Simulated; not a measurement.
Geometry relaxation of Si54CO2 (charge +1) (part 1 of 4)

The run: geometry relaxation of Si54CO2 (defect cell, 57 atoms in the cell, total charge +1). Method and program: DFT PBE, scalar-relativistic, plane waves, PAW, spin-polarised.

The structure derives from an entry of the Crystallography Open Database.

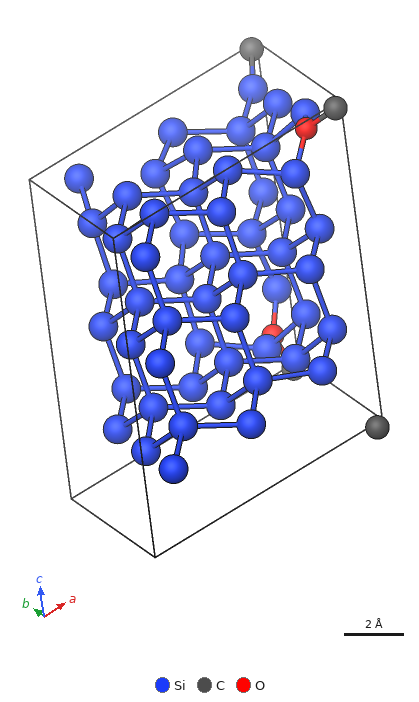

The structure as given in the input (ball-and-stick view of the cell of the calculation, seen slightly off an axis).

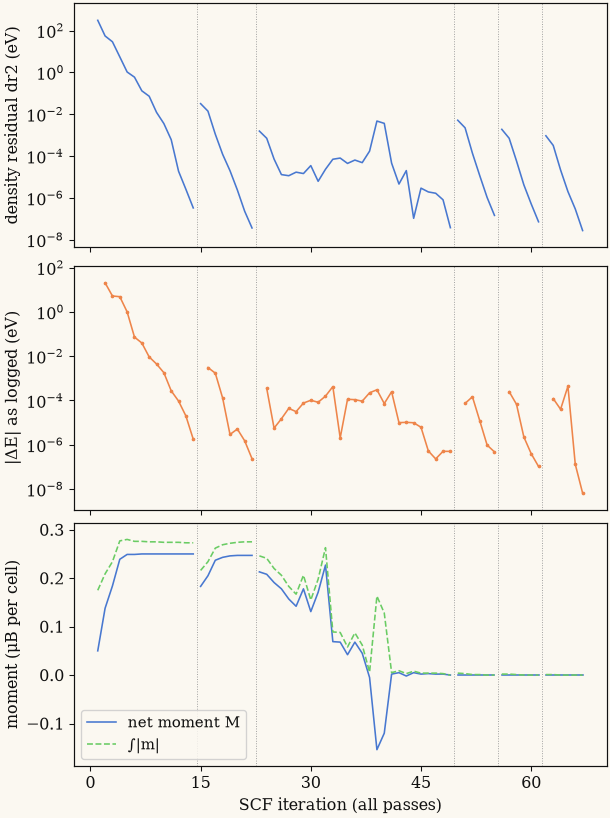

Convergence of the self-consistent field: density residual dr2, size of the energy change and magnetic moment against the SCF iteration. The dotted lines part the SCF passes of the relaxation: geometry steps, rejected trials and re-solves on a re-selected basis. The 6 passes take 6 to 27 iterations each, 67 in all. The net moment goes from 0.1 to 0.0 μB per cell, and ∫|m| falls to zero.

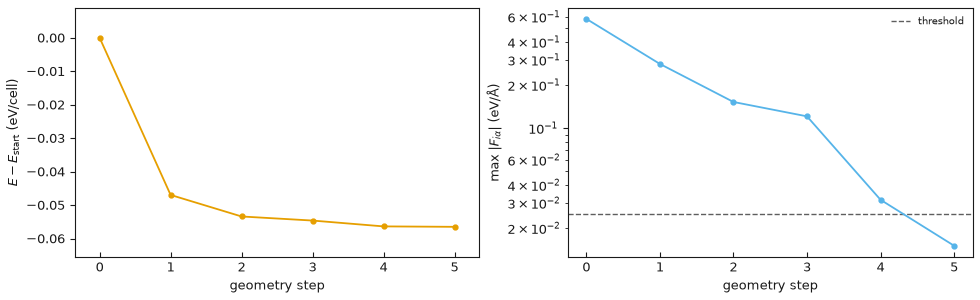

Progress of the relaxation, step by step (the first geometry is step 0 here and step 1 in the log).

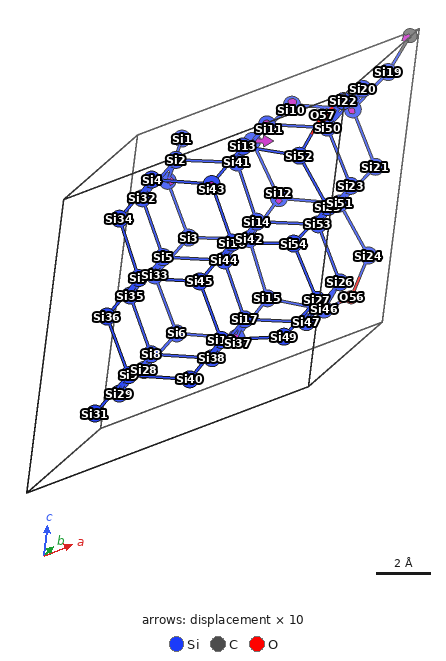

The starting structure with the displacements as pink arrows, magnified 10 times (ball-and-stick view of the cell of the calculation, seen slightly off an axis). The largest move is that of Si39, 0.086 Å. Largest moves by element: Si 0.086 Å, C 0.039 Å, O 0.009 Å. The cell doesn't change. Among the contacts that change: Si19–C55 2.108 → 2.073 Å, Si19–Si30 2.354 → 2.388 Å, Si19–Si48 2.350 → 2.382 Å, Si1–C55 2.032 → 2.053 Å. Among the angles that change: Si39–Si10–Si48 115.1° → 111.3°, Si39–Si12–Si51 117.3° → 114.5°, Si10–Si39–Si11 101.5° → 104.1°. After 5 geometry steps the energy has fallen by 56.5 meV per cell of the calculation. Largest force component: 0.58 eV/Å at the start, 0.015 eV/Å at the end. (Atoms are counted from 1 in the order of the input.)

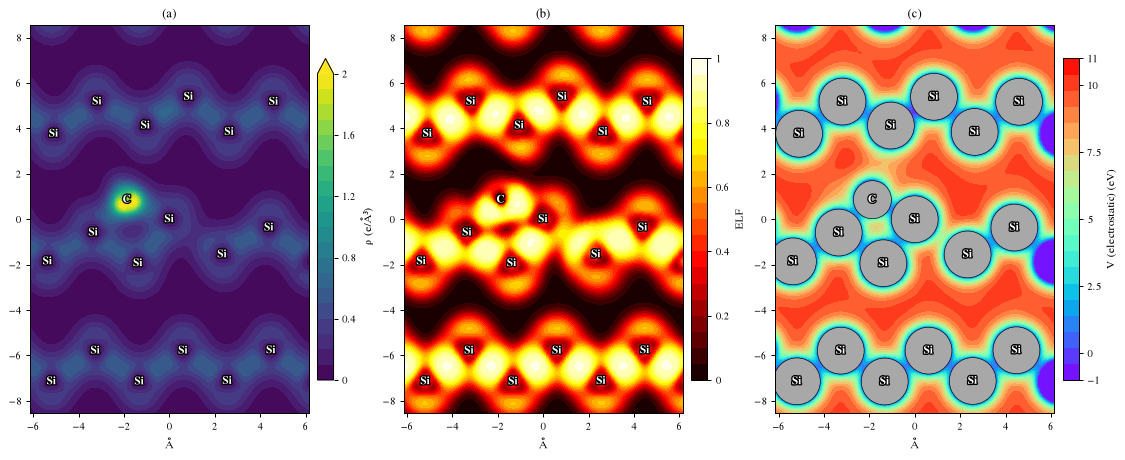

(a) valence pseudo-density; (b) ELF; (c) electrostatic potential energy of an electron on the (011̄) plane of the calculation cell. Grey discs, where drawn, cover atomic cores. The section cuts through Si and C sites. Away from the nuclei the density in this plane falls to 0.02 e/Å³ at its lowest. Outside the cores the potential energy rises away from the atoms and is highest about 2.3 Å from the nearest atoms; outside the discs it spans about 11 eV, and its zero is arbitrary. Core electrons are frozen (PAW), so the fields are smoothed inside the atomic spheres.

These pictures come from the run below.

## Input
```yaml
crystal:
  lattice:
    - [-8.2045149753, 8.2045149753, 0.0]
    - [0.0, 8.2045149753, -8.2045149753]
    - [-8.2045149753, 0.0, -8.2045149753]
  atoms:
    - { symbol: Si, position: [0.1832955474, 0.9355667016, 0.9356483328] }
    - { symbol: Si, position: [0.2592032758, 0.5752698673, 0.9149394589] }
    - { symbol: Si, position: [0.2592368017, 0.9148919382, 0.5752821272] }
    - { symbol: Si, position: [0.2584682587, 0.2477051874, 0.920079313] }
    - { symbol: Si, position: [0.2548330773, 0.5832769183, 0.583333824] }
    - { symbol: Si, position: [0.2584930135, 0.9200156026, 0.2477599935] }
    - { symbol: Si, position: [0.2548962273, 0.2518860086, 0.5848228341] }
    - { symbol: Si, position: [0.2548891996, 0.5847498023, 0.2519531963] }
    - { symbol: Si, position: [0.2626183664, 0.2511377599, 0.2511827628] }
    - { symbol: Si, position: [0.5830075072, 0.9116612916, 0.9117171509] }
    - { symbol: Si, position: [0.5768754778, 0.5939625015, 0.9165396124] }
    - { symbol: Si, position: [0.5769020248, 0.9164965377, 0.5939793639] }
    - { symbol: Si, position: [0.5815157337, 0.2512932542, 0.9151960792] }
    - { symbol: Si, position: [0.5871595834, 0.5834953066, 0.5835556173] }
    - { symbol: Si, position: [0.5815165625, 0.9151634481, 0.2513381393] }
    - { symbol: Si, position: [0.5870149662, 0.250621958, 0.585315554] }
    - { symbol: Si, position: [0.5870071758, 0.5852490804, 0.2506722282] }
    - { symbol: Si, position: [0.5916482739, 0.2517678763, 0.2518532563] }
    - { symbol: Si, position: [0.9290822667, 0.9000215516, 0.9000766296] }
    - { symbol: Si, position: [0.921395661, 0.5761161668, 0.9171016619] }
    - { symbol: Si, position: [0.9214097762, 0.9170478656, 0.5761879286] }
    - { symbol: Si, position: [0.9317233919, 0.2647748188, 0.9399013555] }
    - { symbol: Si, position: [0.9199321869, 0.584638077, 0.5846873478] }
    - { symbol: Si, position: [0.9317461785, 0.9398075778, 0.2648609224] }
    - { symbol: Si, position: [0.9254487857, 0.2543300848, 0.5829287399] }
    - { symbol: Si, position: [0.9254236817, 0.5828248326, 0.25440659] }
    - { symbol: Si, position: [0.9261335897, 0.2644388229, 0.2645296238] }
    - { symbol: Si, position: [0.174664535, 0.8337031884, 0.1726267202] }
    - { symbol: Si, position: [0.1753972565, 0.5016067343, 0.1648685749] }
    - { symbol: Si, position: [0.1774842325, 0.8194283245, 0.8194352922] }
    - { symbol: Si, position: [0.17522453, 0.1699551916, 0.1700160727] }
    - { symbol: Si, position: [0.1713599859, 0.4962144834, 0.8331059968] }
    - { symbol: Si, position: [0.171369835, 0.833049193, 0.4962652997] }
    - { symbol: Si, position: [0.1746385324, 0.1725541613, 0.8337813262] }
    - { symbol: Si, position: [0.1700564492, 0.5010005883, 0.5010687018] }
    - { symbol: Si, position: [0.175417934, 0.1648189069, 0.5016497561] }
    - { symbol: Si, position: [0.5049085073, 0.8343652468, 0.1614629193] }
    - { symbol: Si, position: [0.50478198, 0.50166881, 0.1662710677] }
    - { symbol: Si, position: [0.4681458811, 0.8442818111, 0.8442847252] }
    - { symbol: Si, position: [0.5138986427, 0.1648855791, 0.164919274] }
    - { symbol: Si, position: [0.5063676682, 0.4988232052, 0.8331859078] }
    - { symbol: Si, position: [0.5063958981, 0.8331266294, 0.4988611804] }
    - { symbol: Si, position: [0.5048871357, 0.1614064197, 0.8344244353] }
    - { symbol: Si, position: [0.5045023766, 0.5000890226, 0.5001433933] }
    - { symbol: Si, position: [0.5047843372, 0.1662165238, 0.5017522252] }
    - { symbol: Si, position: [0.8217041268, 0.8192487943, 0.1473427] }
    - { symbol: Si, position: [0.8366444675, 0.5100103504, 0.1669600303] }
    - { symbol: Si, position: [0.8333251995, 0.8240860669, 0.824153047] }
    - { symbol: Si, position: [0.8394697315, 0.1872848835, 0.1873872171] }
    - { symbol: Si, position: [0.8261348754, 0.503622683, 0.8348650453] }
    - { symbol: Si, position: [0.8261523474, 0.8348135399, 0.5036935781] }
    - { symbol: Si, position: [0.8217239919, 0.1472841424, 0.8193651016] }
    - { symbol: Si, position: [0.8367129771, 0.5019824857, 0.5020592222] }
    - { symbol: Si, position: [0.8366491819, 0.1669015974, 0.5101105358] }
    - { symbol: C, position: [-0.0279633447, -0.0119957457, -0.0106936072], spin: 0.5 }
    - { symbol: O, position: [-0.1109304403, -0.066295567, 0.1393958766] }
    - { symbol: O, position: [-0.1110451995, 0.1393227448, -0.0660912852] }
  host:
    lattice:
      - [0.0, 2.7348383251, 2.7348383251]
      - [2.7348383251, 0.0, 2.7348383251]
      - [2.7348383251, 2.7348383251, 0.0]
    atoms:
      - { symbol: Si, position: [0.75, 0.75, 0.75] }
      - { symbol: Si, position: [0.5, 0.5, 0.5] }
total_charge: 1
basis:
  ecutwfc: 420
  xc_grid: 2
kpoints:
  mp_grid: { grid: [2, 2, 2], shift: [0.0, 0.0, 0.0] }
hamiltonian:
  xc: pbe
scf:
  occupations: { method: gaussian, width: 0.01 }
output:
  forces: true
  stress: false
  eigenvalues: true
  populations: true
  charged_corrections:
    defect_position: [0.0, 0.0, 0.0]
    epsilon: [[12.9813, 0.0, 0.0], [0.0, 12.9813, 0.0], [0.0, 0.0, 12.9813]]
  write_density: true
  write_potential: true
  elf: true
  volumetric_format: npy
magnetization:
  spin_polarized: true
relax:
  adjacent_minimum: "off"
  f_tol: 0.025
  max_steps: 60
```

Command:
```bash
dft run input.yaml --threads 4 --pin off --max-ram 10240MiB --backend cpu --events-out ev --progress --plain --runs-dir out
```

## Output
```
Engine: dft, aarch64-unknown-linux-gnu
Pseudopotentials: kind: paw
Pseudopotential: Si, paw, valence charge 4, recommended cutoff 420 eV (normal), Si.paw
Pseudopotential: C, paw, valence charge 4, recommended cutoff 420 eV (normal), C.paw
Pseudopotential: O, paw, valence charge 6, recommended cutoff 420 eV (normal), O.paw
Functional definition: PBE
  parameter kappa = 0.804
  parameter beta = 0.06672455060314922
  exchange = pbe_x(kappa = kappa, mu = beta*pi^2/3)
  correlation = pbe_c(beta = beta)
Crystal: 57 atoms, lattice volume = 1104.559 Å³
Basis set: ecut = 420 eV, 21595 PW (Γ), exchange–correlation on 160×160×160 points (8 copies of the dense FFT grid, shifted against one another)
Bands: 173, of which v1, the nominal top of the filled ones, is band 116 counted from 1 (115 counted from 0)
Symmetry: 1 space group operations
Space group: P1 (ITA 1), of the structure as read, at distance tolerance 1.0e-4 Å
Magnetic group: BNS 1.1 (UNI 1), of the structure as read, at distance tolerance 1.0e-4 Å
k-points: 8
Non-local potential: Si, projectors of the file, l = 0: 2, l = 1: 2, l = 2: 2
Non-local potential: C, projectors of the file, l = 0: 2, l = 1: 2, l = 2: 1
Non-local potential: O, projectors of the file, l = 0: 2, l = 1: 2, l = 2: 1
PAW form: soft (Blöchl's): semilocal exchange-correlation on the pseudo side does not see the compensation charge
PAW one-centre angular grid: Si, 110 points (default); XC on 64 Gauss nodes
PAW one-centre angular grid: C, 110 points (default); XC on 64 Gauss nodes
PAW one-centre angular grid: O, 110 points (default); XC on 64 Gauss nodes
Initial density: superposition of atomic densities (chi_scale 0.1, normalization cell, long waves 11 % of neutral atoms scaled as one to the charged cell's electrons (reshape's long-wave potential 1.11 eV rms, cloud 1.87 Å wide))
Starting moments: Σ|m| = 0.5 μB on 1 of 57 sites
Initial wavefunctions: pseudopotential atomic-orbital guess
Functional: x = pbe(κ = 0.804, μ = 0.2195149727645171), c = pbe(β = 0.06672455060314922)
SCF iter   1: F=—  HF=-35751.130135 eV  |F-HF|=—  |Δ(HF+E_count)|=         —  Δρ=4.63e-2 (↑4.63e-2 ↓4.49e-2)  dr2=3.07e2  dr2_m=5.55e-2  M=0.050 μB ∫|m|=0.175 μB  β_m=0.30  ethr=3.10e-3  ⟨swp⟩=6.2  Hψ=12875  notcnv=0  defer=476
preconditioner: auto → Kerker (q_TF=auto, 2.102 Å⁻¹)  [metal: Δε(μ)=0.003 eV  Ē_g=8.048 eV  σ=0.010 eV  W_gap=0.16  n_scr=168 (ndim 8)  ℏωp=17.0 eV  f_vac=0.000  D(μ)=31.41/eV (n_scr^D=228)]
spin=Collinear: Kerker preconditioning applied to the charge; magnetization (m = ρ↑ − ρ↓) channel mixes plain (no charge-response kernel on spin).
SCF iter   2: F=—  HF=-35730.751191 eV  |F-HF|=—  |Δ(HF+E_count)|=    2.04e1  Δρ=2.30e-2 (↑2.30e-2 ↓2.22e-2)  dr2=5.48e1  dr2_m=2.62e-2  M=0.138 μB ∫|m|=0.209 μB  β_m=0.30  ethr=3.10e-3  ⟨swp⟩=4.2  Hψ=6961  notcnv=0  defer=818
SCF iter   3: F=—  HF=-35725.547595 eV  |F-HF|=—  |Δ(HF+E_count)|=    5.20e0  Δρ=1.48e-2 (↑1.48e-2 ↓1.46e-2)  dr2=2.89e1  dr2_m=1.22e-2  M=0.184 μB ∫|m|=0.234 μB  β_m=0.30  ethr=3.10e-3  ⟨swp⟩=3.1  Hψ=5026  notcnv=0  defer=816
SCF iter   4: F=—  HF=-35720.710602 eV  |F-HF|=—  |Δ(HF+E_count)|=    4.84e0  Δρ=7.29e-3 (↑6.83e-3 ↓7.29e-3)  dr2=5.50e0  dr2_m=6.47e-3  M=0.239 μB ∫|m|=0.277 μB  β_m=0.30  ethr=3.10e-3  ⟨swp⟩=4.1  Hψ=4194  notcnv=0  defer=824
SCF iter   5: F=—  HF=-35719.714948 eV  |F-HF|=—  |Δ(HF+E_count)|=   9.96e-1  Δρ=3.67e-3 (↑3.60e-3 ↓3.67e-3)  dr2=1.04e0  dr2_m=4.31e-3  M=0.249 μB ∫|m|=0.280 μB  β_m=0.30  ethr=2.38e-3  ⟨swp⟩=3.5  Hψ=5053  notcnv=0  defer=828
SCF iter   6: F=—  HF=-35719.642363 eV  |F-HF|=—  |Δ(HF+E_count)|=   7.26e-2  Δρ=2.48e-3 (↑2.48e-3 ↓2.42e-3)  dr2=5.89e-1  dr2_m=2.76e-3  M=0.249 μB ∫|m|=0.276 μB  β_m=0.30  ethr=4.48e-4  ⟨swp⟩=2.2  Hψ=2604  notcnv=0  defer=831
SCF iter   7: F=—  HF=-35719.603048 eV  |F-HF|=—  |Δ(HF+E_count)|=   3.93e-2  Δρ=1.44e-3 (↑1.31e-3 ↓1.44e-3)  dr2=1.31e-1  dr2_m=1.38e-3  M=0.250 μB ∫|m|=0.276 μB  β_m=0.30  ethr=2.55e-4  ⟨swp⟩=4.8  Hψ=4014  notcnv=0  defer=828
Mixer restart at iter 7: flushing history
spin-set hold released at iteration 7 (site moments contracting): the magnetisation degrees of freedom join the quasi-Newton model from the next iteration; the mixer history was flushed
SCF iter   8: F=—  HF=-35719.593812 eV  |F-HF|=—  |Δ(HF+E_count)|=   9.24e-3  Δρ=7.77e-4 (↑7.06e-4 ↓7.77e-4)  dr2=7.22e-2  dr2_m=8.73e-4  M=0.250 μB ∫|m|=0.275 μB  β_m=0.47  ethr=5.69e-5  ⟨swp⟩=2.8  Hψ=4607  notcnv=0  defer=830
preconditioner: auto → Resta (q_TF=auto, 2.102 Å⁻¹)  ε∞=5.3  [insulator: Δε(μ)=0.033 eV  Ē_g=8.115 eV  σ=0.010 eV  W_gap=0.57  n_scr=168 (ndim 8)  ℏωp=16.8 eV  f_vac=0.000  D(μ)=18.75/eV (n_scr^D=112)  ε∞_Penn≈5.3]
spin=Collinear: Resta preconditioning applied to the charge; magnetization (m = ρ↑ − ρ↓) channel mixes plain (no charge-response kernel on spin).
SCF iter   9: F=—  HF=-35719.589376 eV  |F-HF|=—  |Δ(HF+E_count)|=   4.44e-3  Δρ=3.40e-4 (↑2.92e-4 ↓3.40e-4)  dr2=1.23e-2  dr2_m=1.49e-4  M=0.250 μB ∫|m|=0.275 μB  β_m=0.62  ethr=3.12e-5  ⟨swp⟩=4.8  Hψ=3802  notcnv=0  defer=830
SCF iter  10: F=—  HF=-35719.591168 eV  |F-HF|=—  |Δ(HF+E_count)|=   1.79e-3  Δρ=2.12e-4 (↑2.12e-4 ↓1.24e-4)  dr2=3.56e-3  dr2_m=4.89e-5  M=0.250 μB ∫|m|=0.274 μB  β_m=0.63  ethr=5.33e-6  ⟨swp⟩=3.6  Hψ=4442  notcnv=0  defer=830
SCF iter  11: F=—  HF=-35719.591440 eV  |F-HF|=—  |Δ(HF+E_count)|=   2.72e-4  Δρ=8.90e-5 (↑8.90e-5 ↓6.85e-5)  dr2=6.04e-4  dr2_m=3.86e-6  M=0.250 μB ∫|m|=0.274 μB  β_m=0.63  ethr=1.54e-6  ⟨swp⟩=2.4  Hψ=3671  notcnv=0  defer=828
SCF iter  12: F=—  HF=-35719.591534 eV  |F-HF|=—  |Δ(HF+E_count)|=   9.41e-5  Δρ=2.08e-5 (↑2.08e-5 ↓2.04e-5)  dr2=1.88e-5  dr2_m=7.23e-7  M=0.250 μB ∫|m|=0.274 μB  β_m=0.76  ethr=2.61e-7  ⟨swp⟩=2.0  Hψ=4106  notcnv=0  defer=828
SCF iter  13: F=—  HF=-35719.591554 eV  |F-HF|=—  |Δ(HF+E_count)|=   1.99e-5  Δρ=7.19e-6 (↑6.40e-6 ↓7.19e-6)  dr2=2.57e-6  dr2_m=7.54e-8  M=0.250 μB ∫|m|=0.273 μB  β_m=0.80  ethr=6.76e-9  ⟨swp⟩=24.1  Hψ=31448  notcnv=0
SCF iter  14: F=-35719.591556 eV  HF=-35719.591556 eV  |F-HF|=2.32e-8  |Δ(HF+E_count)|=   1.78e-6  Δρ=2.86e-6 (↑2.86e-6 ↓2.27e-6)  dr2=3.32e-7  dr2_m=1.12e-8  M=0.250 μB ∫|m|=0.273 μB  ethr=1.11e-9  ⟨swp⟩=10.1  Hψ=19394  notcnv=0
SCF 1 converged in 14 iterations: F = -35719.591556 eV  dr2 = 3.32e-7
  greatest PAW one-centre occupation: 0.864 electrons in one spin orbital (limit 2), on the O atom at site 55 (counted from 0), in its partial waves of l = 0
relax step   1: F+E_penalty+E_count = -35719.59155594 eV  Δ(F+E_penalty+E_count) = +0.000e0 eV  max|allowed force component| = 5.812e-1 eV/Å  Δτ_max = 0.0000 Å  (14 SCF iters, dr2 threshold 1.56e-5 eV, accepted)
Initial density: handed on by an earlier stage of this run
Starting moments: Σ|m| = 0.5 μB on 1 of 57 sites; this step starts from the density that it was given
Initial wavefunctions: those handed on with the density
iter 1 solved again at ethr=1.33e-5 eV; its pass at ethr=3.10e-3 eV (dr2=3.08e-2 eV) is discarded
```

The PBE relaxation behind this (57 atoms in its input) took 17 min of wall time on 4 threads of Arm Neoverse V1, with a peak memory of 5.7 GiB. The machine was shared, so the time is rough. The program was a development build.
